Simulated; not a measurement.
Single-point calculation, with input and output: CuSn$_{2}$

System: CuSn$_{2}$ (6 atoms in the cell).
Method: DFT, PBE, dispersion d3bj, plane waves, PAW, no spin polarisation.

The structure derives from an entry of the Crystallography Open Database. Figures and captions count atoms from 1; the log counts them from 0 in places.

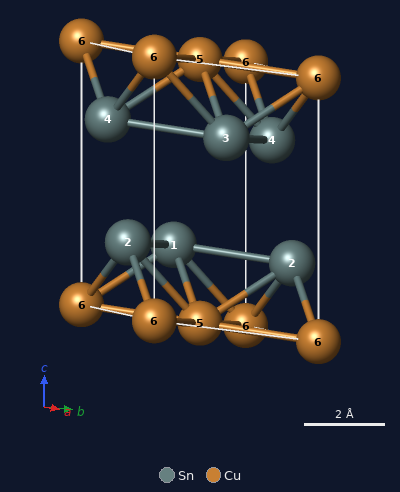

**Figure 1.** The structure as given in the input (ball-and-stick view of the cell of the calculation, seen at an oblique angle; atoms are numbered from 1 in the order of the input). Near neighbours in the crystal (not all of them lie inside the picture): Sn has 4 Cu at 2.88 Å and 4 Sn at 3.21 Å; Cu has 4 Cu at 3.21 Å and 8 Sn at 2.88 Å.

**Input file**
```yaml
crystal:
  lattice:
    - [-3.2099325992, -3.2099325992, 0.0]
    - [-3.2099325992, 3.2099325992, 0.0]
    - [1.6049662996, 1.6049662996, -6.4684220519]
  atoms:
    - { symbol: Sn, position: [0.1376218, 0.5, 0.2752436] }
    - { symbol: Sn, position: [0.6376218, 0.0, 0.2752436] }
    - { symbol: Sn, position: [0.8623782, 0.5, 0.7247564] }
    - { symbol: Sn, position: [0.3623782, 0.0, 0.7247564] }
    - { symbol: Cu, position: [0.5, 0.5, 0.0] }
    - { symbol: Cu, position: [1.0, 0.0, 0.0] }
basis:
  ecutwfc: 420
kpoints:
  mp_grid: { grid: [8, 8, 8], shift: [0.5, 0.5, 0.5] }
hamiltonian:
  xc: pbe
  dispersion: d3bj
scf:
  occupations: { method: gaussian, width: 0.1 }
output:
  forces: true
  eigenvalues: true
  stress: true
```

Machine: 1 thread of Arm Neoverse V2, 24 GiB of memory available, shared host.

Run as:
```bash
dft run input.yaml --threads 1 --pin off --max-ram 2560MiB --backend cpu --events-out ev --progress --plain --runs-dir out
```

**What the program printed**
```
Warning: crystal.symmetry: narrowed to the stabiliser of the k-point mesh — unitary ops 16 → 8; excluded 8 operations that carry a point of the 8×8×8 mesh (shift [0.5, 0.5, 0.5]) off the mesh (the run samples exactly the mesh kpoints.mp_grid names, as under crystal.symmetry.detect: false, and its converged state has the mesh's symmetry, not the crystal's; ε∞, the Born charges and the force constants of a linear response (`dielectric:` by the response, `phonons.method: dfpt`) are averaged over those of the crystal's operations that the state keeps within a tolerance, where `mesh_tensors`, `unaveraged_element` or `gamma_mean_max_change_ev_ang2` stands beside them; a row that `dielectric.field_direction` solves alone is averaged likewise, with nothing beside; a Γ-centred mesh of equal divisions is mapped onto itself by every operation and keeps the whole group, as does a half-shifted one under kpoints.further_shifts: images)
Engine: dft, aarch64-unknown-linux-gnu
Pseudopotentials: kind: paw
Pseudopotential: Sn, paw, valence charge 14, recommended cutoff 420 eV (normal), Sn.paw
Pseudopotential: Cu, paw, valence charge 19, recommended cutoff 420 eV (normal), Cu.paw
Functional definition: PBE
  parameter kappa = 0.804
  parameter beta = 0.06672455060314922
  exchange = pbe_x(kappa = kappa, mu = beta*pi^2/3)
  correlation = pbe_c(beta = beta)
Crystal: 6 atoms, lattice volume = 133.297 Å³
Basis set: ecut = 420 eV, 2629 PW (Γ), exchange–correlation on 64×64×96 points (8 copies of the dense FFT grid, shifted against one another)
Bands: 57, of which v1, the nominal top of the filled ones, is band 47 counted from 1 (46 counted from 0)
Symmetry: 8 space group operations
k-points: 128 of 512
Non-local potential: Sn, projectors of the file, l = 0: 2, l = 1: 2, l = 2: 2, l = 3: 2
Non-local potential: Cu, projectors of the file, l = 0: 3, l = 1: 2, l = 2: 3, l = 3: 1
PAW form: soft (Blöchl's): semilocal exchange-correlation on the pseudo side does not see the compensation charge
PAW one-centre angular grid: Sn, 590 points (default); XC on 64 Gauss nodes
PAW one-centre angular grid: Cu, 590 points (default); XC on 64 Gauss nodes
Initial density: superposition of atomic densities (neutral atoms: chi_scale 0, normalization atom), corrected by the library's trained network
Initial wavefunctions: pseudopotential atomic-orbital guess
Functional: x = pbe(κ = 0.804, μ = 0.2195149727645171), c = pbe(β = 0.06672455060314922)
SCF iter   1: F=—  HF=-37349.087780 eV  |F-HF|=—  |Δ(HF+E_count)|=         —  Δρ=2.09e-3  dr2=1.51e-2  ethr=1.77e-3  ⟨swp⟩=7.5  Hψ=29757  notcnv=0  defer=93
preconditioner: auto → Kerker (q_TF=auto, 2.574 Å⁻¹)  [metal: Δε(μ)=0.032 eV  Ē_g=16.295 eV  σ=0.100 eV  W_gap=0.18  n_scr=38 (ndim 8)  ℏωp=28.4 eV  f_vac=0.000  D(μ)=2.68/eV (n_scr^D=12)]
SCF iter   2: F=—  HF=-37349.086939 eV  |F-HF|=—  |Δ(HF+E_count)|=   8.41e-4  Δρ=9.79e-4  dr2=4.93e-3  ethr=1.60e-5  ⟨swp⟩=1.8  Hψ=9080  notcnv=0  defer=108
SCF iter   3: F=—  HF=-37349.086395 eV  |F-HF|=—  |Δ(HF+E_count)|=   5.44e-4  Δρ=5.65e-4  dr2=1.08e-3  ethr=5.25e-6  ⟨swp⟩=2.0  Hψ=8165  notcnv=0  defer=108
SCF iter   4: F=—  HF=-37349.086254 eV  |F-HF|=—  |Δ(HF+E_count)|=   1.41e-4  Δρ=2.41e-4  dr2=1.16e-4  ethr=1.15e-6  ⟨swp⟩=2.0  Hψ=8316  notcnv=0  defer=108
SCF iter   5: F=—  HF=-37349.086240 eV  |F-HF|=—  |Δ(HF+E_count)|=   1.37e-5  Δρ=8.21e-5  dr2=1.52e-5  ethr=1.23e-7  ⟨swp⟩=2.0  Hψ=8872  notcnv=0  defer=108
SCF iter   6: F=—  HF=-37349.086241 eV  |F-HF|=—  |Δ(HF+E_count)|=   5.32e-7  Δρ=2.25e-5  dr2=8.20e-7  ethr=1.61e-8  ⟨swp⟩=3.0  Hψ=13455  notcnv=0  defer=108
SCF iter   7: F=—  HF=-37349.086241 eV  |F-HF|=—  |Δ(HF+E_count)|=   3.54e-7  Δρ=1.31e-5  dr2=2.65e-7  ethr=8.73e-10  ⟨swp⟩=2.0  Hψ=11915  notcnv=0  defer=108
SCF iter   8: F=-37349.086241 eV  HF=-37349.086241 eV  |F-HF|=3.41e-8  |Δ(HF+E_count)|=   2.10e-8  Δρ=3.63e-6  dr2=2.38e-8  ethr=1.06e-10  ⟨swp⟩=10.1  Hψ=30000  notcnv=0
SCF 1 converged in 8 iterations: F = -37349.086241 eV  dr2 = 2.38e-8
  greatest PAW one-centre occupation: 1.000 electrons in one spin orbital (limit 2), on the Cu atom at site 5 (counted from 0), in its partial waves of l = 0
SCF converged after 8 iterations
Free energy (F): -37349.086241 eV
Harris-Foulkes:  -37349.086241 eV  (|F-HF|=3.41e-8)
Internal energy: -37349.072920 eV  (E = F + TS)
E sigma→0 (E₀):  -37349.079580 eV
Entropy (-TS):   -0.013321 eV (-2.220 meV/atom)
Fermi energy:    11.840759 eV
--- Per-component energies (eV) ---
  E_band       = -1185.569431
  E_kinetic    = 1343.977364
  E_local      = -14634.017686  (includes V_loc(G=0)·N_el)
  E_nonlocal   = 657.055463
  E_hartree    = 7196.813532
  E_xc         = -1708.583396
  E_vxc        = -613.809046  (∫ρ·V_xc dr)
  E_paw        = -19874.636371  (= ΣΔE_a)
  E_vpaw       = -2332.408792  (= ΣTr[D̂ρ^β])
  E_aug_tail   = 0.000564  (compensation charges beyond the density's cutoff)
  E_ewald      = -10327.208396
  E_disp       = -2.473995  (pairwise vdW)
  E_smearing   = -0.013321  (= −TS)
  E_closure    = 0.000000  (closes the sum)
  Σ components = -37349.086241   (vs F -37349.086241, Δ=0.00e0)
--- Forces (eV/Å), atoms counted from 1 ---
  atom   1  Sn    -0.00091194    -0.00091194     0.01461184
  atom   2  Sn    -0.00091194    -0.00091194     0.01461184
  atom   3  Sn     0.00091194     0.00091194    -0.01461184
  atom   4  Sn     0.00091194     0.00091194    -0.01461184
  atom   5  Cu    -0.00000000    -0.00000000     0.00000000
  atom   6  Cu    -0.00000000    -0.00000000     0.00000000
  max |Σ_I F_I| component: 1.73e-18 eV/Å
--- Stress (GPa, compression-positive) ---
       -3.155819       0.000025      -0.059059
        0.000025      -3.155819      -0.059059
       -0.059059      -0.059059      -2.714935
  P = ⅓ Tr σ = -3.0089 GPa (-30.089 kbar)
--- Band table (eV; the first three rows and the last of 128) ---
  k-point 0: bands = ["-101.0746", "-101.0743", "-58.4647", "-58.4643", "-58.4505", "-58.4504", "-58.4479", "-58.4478", "-9.7598", "-9.7505", "-9.6720", "-9.6669", "-9.6546", "-9.6426", "-9.6282", "-9.6162", "-9.5908", "-9.5760", "-9.5516", "-9.5484", "-9.5343", "-9.5311", "-9.5279", "-9.5158", "-9.5085", "-9.4863", "-9.4243", "-9.4235", "0.9836", "3.4393", "6.1574", "6.4539", "7.5062", "7.9800", "8.3627", "8.4964", "8.6972", "8.7618", "8.7776", "8.8532", "8.8860", "8.9916", "9.0850", "9.4041", "10.1098", "11.0287", "12.0795", "12.6609", "13.3724", "14.4279", "14.4514", "15.3451", "15.7428", "16.0645", "16.0970", "16.2347", "17.0518"]
  k-point 1: bands = ["-101.0746", "-101.0743", "-58.4647", "-58.4643", "-58.4505", "-58.4504", "-58.4479", "-58.4478", "-9.7609", "-9.7494", "-9.6716", "-9.6673", "-9.6568", "-9.6381", "-9.6346", "-9.6138", "-9.5842", "-9.5807", "-9.5564", "-9.5530", "-9.5342", "-9.5263", "-9.5235", "-9.5151", "-9.5089", "-9.4863", "-9.4243", "-9.4235", "1.1198", "2.9809", "6.1578", "7.1058", "7.5105", "7.9401", "8.3626", "8.5470", "8.7516", "8.7796", "8.7870", "8.8432", "8.9733", "8.9916", "9.0014", "9.3633", "10.0983", "11.2507", "11.7598", "12.7453", "13.2764", "13.3493", "14.8950", "15.0457", "15.2825", "15.7649", "16.4018", "16.6722", "16.8135"]
  k-point 2: bands = ["-101.0746", "-101.0743", "-58.4647", "-58.4643", "-58.4505", "-58.4504", "-58.4479", "-58.4478", "-9.7620", "-9.7483", "-9.6718", "-9.6671", "-9.6591", "-9.6407", "-9.6312", "-9.6113", "-9.5877", "-9.5780", "-9.5605", "-9.5570", "-9.5342", "-9.5220", "-9.5199", "-9.5141", "-9.5095", "-9.4863", "-9.4243", "-9.4235", "1.3594", "2.4575", "6.1576", "7.5087", "7.8264", "7.9557", "8.3625", "8.5302", "8.7315", "8.7415", "8.7819", "8.8564", "8.9915", "9.0431", "9.2548", "9.3788", "10.1027", "11.1421", "11.9041", "11.9537", "12.7066", "13.3786", "14.6046", "14.8108", "15.5456", "15.6942", "16.0527", "17.1090", "17.2051"]
  k-point 127: bands = ["-101.0744", "-101.0744", "-58.4645", "-58.4645", "-58.4507", "-58.4506", "-58.4477", "-58.4476", "-9.6886", "-9.6803", "-9.6733", "-9.6630", "-9.6356", "-9.6318", "-9.6129", "-9.6116", "-9.5840", "-9.5834", "-9.5785", "-9.5768", "-9.5388", "-9.5350", "-9.5254", "-9.5239", "-9.5072", "-9.4992", "-9.4770", "-9.4685", "3.7112", "4.2510", "5.0521", "5.1137", "6.3910", "6.7723", "7.8669", "7.9537", "8.4722", "8.5160", "8.7123", "8.7333", "8.8713", "8.8875", "9.0387", "9.0649", "9.4695", "9.5187", "10.0516", "10.7147", "13.2293", "13.9091", "15.9731", "16.4894", "18.1444", "18.4682", "18.7170", "18.7503", "18.9724"]
```

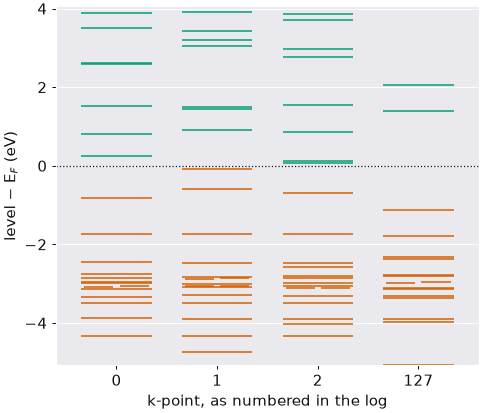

**Figure 2.** Kohn–Sham levels near the Fermi level (dotted) at the few k-points that the log prints; levels within 0.02 eV of each other stand side by side. The system is metallic on the full mesh.

**Summary**

| quantity | value |
| --- | --- |
| outcome | converged |
| space group (tolerance 0.01 Å) | I4/mmm (139) |
| electrons treated | 94 |
| free energy | −37349.0862 eV |
| Fermi energy | 11.841 eV |
| gap on the k-point mesh | none (metallic) |
| pressure | −3.01 GPa |
| largest force (length of the vector) | 0.015 eV/Å |
| wall time | 52 s |
| peak memory | 0.83 GiB |

**Remarks**

Settings chosen away from the usual ones: hamiltonian.dispersion set to d3bj; kpoints.mp_grid.shift set to [0.5, 0.5, 0.5]. Warnings of the run: the k-point mesh lowers the symmetry that the run can use.
